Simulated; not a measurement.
## Single-point calculation, with input and output: Ir

Ir (2 atoms in the cell), computed with DFT LDA, scalar-relativistic, plane waves, PAW, no spin polarisation.

The structure derives from a Materials Project entry. Figures and captions count atoms from 1; the log counts them from 0 in places.

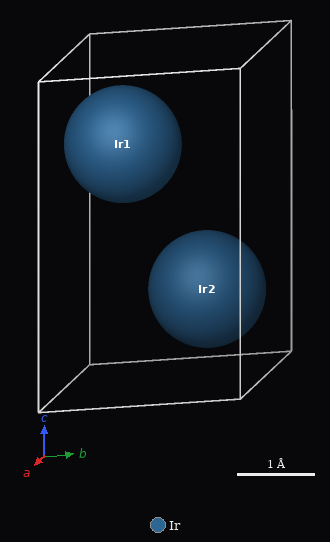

Figure 1. The structure as given in the input (spheres-only view of the cell of the calculation, seen slightly off an axis; atoms are numbered from 1 in the order of the input).

## The input
```yaml
crystal:
  lattice:
    - [2.7513778946, 0.0, 0.0]
    - [-1.3756889473, 2.3827631521, 0.0]
    - [0.0, 0.0, 4.46229]
  atoms:
    - { symbol: Ir, position: [0.66666667, 0.33333333, 0.75] }
    - { symbol: Ir, position: [0.33333333, 0.66666667, 0.25] }
basis:
  ecutwfc: 420
kpoints:
  mp_grid: { grid: [6, 6, 4] }
hamiltonian:
  xc: lda
scf:
  occupations: { method: gaussian, width: 0.1 }
output:
  forces: true
  stress: true
  eigenvalues: true
```

Launched with:
```bash
dft run input.yaml --threads 1 --pin off --max-ram 3072MiB --backend cpu --events-out ev --progress --plain --runs-dir out
```

## Output
```
Engine: dft, x86_64-unknown-linux-gnu
Pseudopotentials: kind: paw
Pseudopotential: Ir, paw, valence charge 17, recommended cutoff 420 eV (normal), Ir.paw
Functional definition: SPW92
  exchange = slater_x
  correlation = pw_c
Crystal: 2 atoms, lattice volume = 29.254 Å³
Basis set: ecut = 420 eV, 573 PW (Γ)
Bands: 21, of which v1, the nominal top of the filled ones, is band 17 counted from 1 (16 counted from 0)
Symmetry: 24 space group operations
Space group: P63/mmc (ITA 194), of the structure as read, at distance tolerance 3.1e-5 Å
k-points: 21 of 144
Non-local potential: Ir, projectors of the file, l = 0: 3, l = 1: 2, l = 2: 2, l = 3: 1
PAW form: soft (Blöchl's): semilocal exchange-correlation on the pseudo side does not see the compensation charge
PAW frozen core: Ir, regenerated for the run's functional, and the local potential with it (the file was generated under x = pbe(κ = 0.804, μ = 0.2195149727645171), c = pbe(β = 0.06672455060314922))
PAW one-centre angular grid: Ir, 590 points (default); XC on 64 Gauss nodes
Initial density: superposition of atomic densities (neutral atoms: chi_scale 0, normalization atom), corrected by the library's trained network
Initial wavefunctions: pseudopotential atomic-orbital guess
Functional: x = slater, c = lda
SCF iter   1: F=—  HF=-23326.528922 eV  |F-HF|=—  |Δ(HF+E_count)|=         —  Δρ=1.34e-2  dr2=1.74e-2  ethr=1.77e-3  ⟨swp⟩=4.6  Hψ=1673  notcnv=0
preconditioner: auto → none  [metal: Δε(μ)=0.126 eV  Ē_g=7.769 eV  σ=0.100 eV  W_gap=0.49  n_scr=8 (ndim 8)  ℏωp=29.1 eV  f_vac=0.000  D(μ)=1.90/eV (n_scr^D=22)  sad-step TF]
SCF iter   2: F=—  HF=-23326.527066 eV  |F-HF|=—  |Δ(HF+E_count)|=   1.86e-3  Δρ=7.27e-3  dr2=5.37e-3  ethr=5.12e-5  ⟨swp⟩=1.0  Hψ=610  notcnv=0
SCF iter   3: F=—  HF=-23326.526068 eV  |F-HF|=—  |Δ(HF+E_count)|=   9.98e-4  Δρ=3.52e-4  dr2=1.22e-5  ethr=1.58e-5  ⟨swp⟩=2.4  Hψ=627  notcnv=0
SCF iter   4: F=—  HF=-23326.526077 eV  |F-HF|=—  |Δ(HF+E_count)|=   8.41e-6  Δρ=5.47e-5  dr2=6.16e-7  ethr=3.58e-8  ⟨swp⟩=2.6  Hψ=781  notcnv=0
iter 5 did not close the SCF: its close was put off for the readings that it lacked (scf_convergence_deferred on its scf_iter line)
SCF iter   5: F=-23326.526077 eV  HF=-23326.526077 eV  |F-HF|=2.65e-8  |Δ(HF+E_count)|=   1.70e-7  Δρ=1.30e-5  dr2=3.75e-8  ethr=1.81e-9  ⟨swp⟩=2.0  Hψ=737  notcnv=0
SCF iter   6: F=-23326.526077 eV  HF=-23326.526077 eV  |F-HF|=6.18e-11  |Δ(HF+E_count)|=   1.07e-8  Δρ=1.59e-6  dr2=2.38e-10  ethr=1.10e-10  ⟨swp⟩=2.2  Hψ=1408  notcnv=0
SCF 1 converged in 6 iterations: F = -23326.526077 eV  dr2 = 2.38e-10
  greatest PAW one-centre occupation: 1.000 electrons in one spin orbital (limit 2), on the Ir atom at site 1 (counted from 0), in its partial waves of l = 0
SCF converged after 6 iterations
Free energy (F): -23326.526077 eV
Harris-Foulkes:  -23326.526077 eV  (|F-HF|=6.18e-11)
Internal energy: -23326.515859 eV  (E = F + TS)
E sigma→0 (E₀):  -23326.520968 eV
Entropy (-TS):   -0.010217 eV (-5.109 meV/atom)
Fermi energy:    24.322451 eV
--- Per-component energies (eV) ---
  E_band       = -208.035264
  E_kinetic    = 1244.532137
  E_local      = -2219.621170  (includes V_loc(G=0)·N_el)
  E_nonlocal   = 159.170875
  E_hartree    = 841.259996
  E_xc         = -531.972122
  E_vxc        = -598.633147  (∫ρ·V_xc dr)
  E_paw        = -17906.183883  (= ΣΔE_a)
  E_vpaw       = -476.004305  (= ΣTr[D̂ρ^β])
  E_aug_tail   = 0.000084  (compensation charges beyond the density's cutoff)
  E_ewald      = -4914.524980
  E_core_change = 0.823204  (= ΣΔE_core)
  E_smearing   = -0.010217  (= −TS)
  E_closure    = -0.000000  (closes the sum)
  Σ components = -23326.526077   (vs F -23326.526077, Δ=0.00e0)
--- Forces (eV/Å), atoms counted from 1 ---
  atom   1  Ir     0.00000000    -0.00000000     0.00000000
  atom   2  Ir     0.00000000     0.00000000     0.00000000
  max |Σ_I F_I| component: 9.25e-18 eV/Å
--- Stress (GPa, compression-positive) ---
      -15.910471       0.000000       0.000000
       -0.000000     -15.910471       0.000000
        0.000000       0.000000     -22.333734
  P = ⅓ Tr σ = -18.0516 GPa (-180.516 kbar)
--- Band table (eV; the first three rows and the last of 21) ---
  k-point 0: bands = ["-68.4396", "-68.3816", "-25.6285", "-24.9543", "-24.9543", "-24.9141", "-24.8503", "-24.8503", "13.5983", "16.6577", "20.7219", "20.8626", "20.8626", "21.4899", "21.4899", "22.2096", "22.2096", "23.7692", "24.7554", "24.7554", "31.2121"]
  k-point 1: bands = ["-68.4311", "-68.3901", "-25.5273", "-25.0223", "-24.9391", "-24.9391", "-24.8656", "-24.8656", "14.2641", "16.6330", "20.4448", "20.6699", "20.6699", "21.1838", "21.1838", "21.8478", "22.9100", "22.9100", "24.6824", "24.6824", "34.1898"]
  k-point 2: bands = ["-68.4106", "-68.4106", "-25.2783", "-25.2783", "-24.9024", "-24.9024", "-24.9024", "-24.9024", "15.8077", "15.8077", "20.2499", "20.2499", "20.7379", "20.7379", "20.7379", "20.7379", "24.0445", "24.0445", "24.0445", "24.0445", "37.7180"]
  k-point 20: bands = ["-68.3701", "-68.3701", "-25.4406", "-25.4406", "-25.2679", "-25.2679", "-25.0236", "-25.0236", "18.4310", "18.4310", "19.2980", "19.2980", "20.5562", "20.5562", "22.2230", "22.2230", "24.7887", "24.7887", "31.4644", "31.4644", "31.9556"]
```

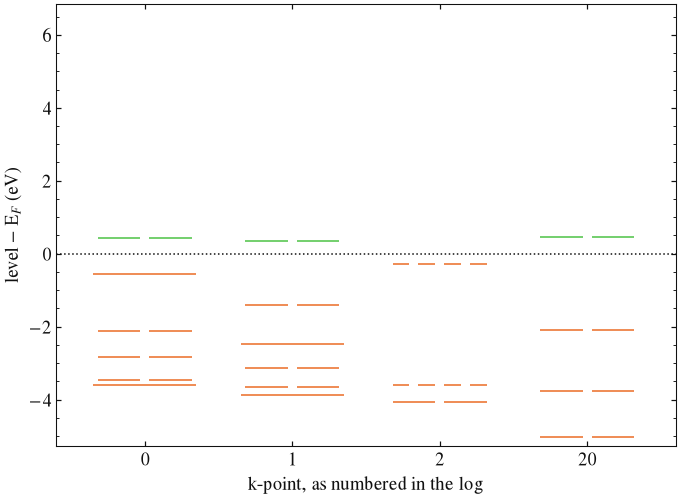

Figure 2. Kohn–Sham levels near the Fermi level (dotted) at the few k-points that the log prints; levels within 0.02 eV of each other stand side by side. The system is metallic on the full mesh.

## Key numbers

```json
{"quantity": "outcome", "value": "converged"}
{"quantity": "space group (tolerance 0.01 Å)", "value": "P6₃/mmc (194)"}
{"quantity": "electrons treated", "value": "34"}
{"quantity": "free energy", "value": "−23326.5261 eV"}
{"quantity": "Fermi energy", "value": "24.322 eV"}
{"quantity": "gap on the k-point mesh", "value": "none (metallic)"}
{"quantity": "pressure", "value": "−18.05 GPa"}
{"quantity": "largest force (length of the vector)", "value": "under 0.001 eV/Å"}
{"quantity": "hardware", "value": "1 thread of AMD EPYC (Zen 3), 189 GiB of memory available, shared host"}
{"quantity": "wall time", "value": "3.5 s"}
{"quantity": "peak memory", "value": "0.27 GiB"}
```

Spin–orbit coupling is left out, which matters for Ir. The cell is under a tension of 18.1 GPa at this level, so it is not at its equilibrium volume.
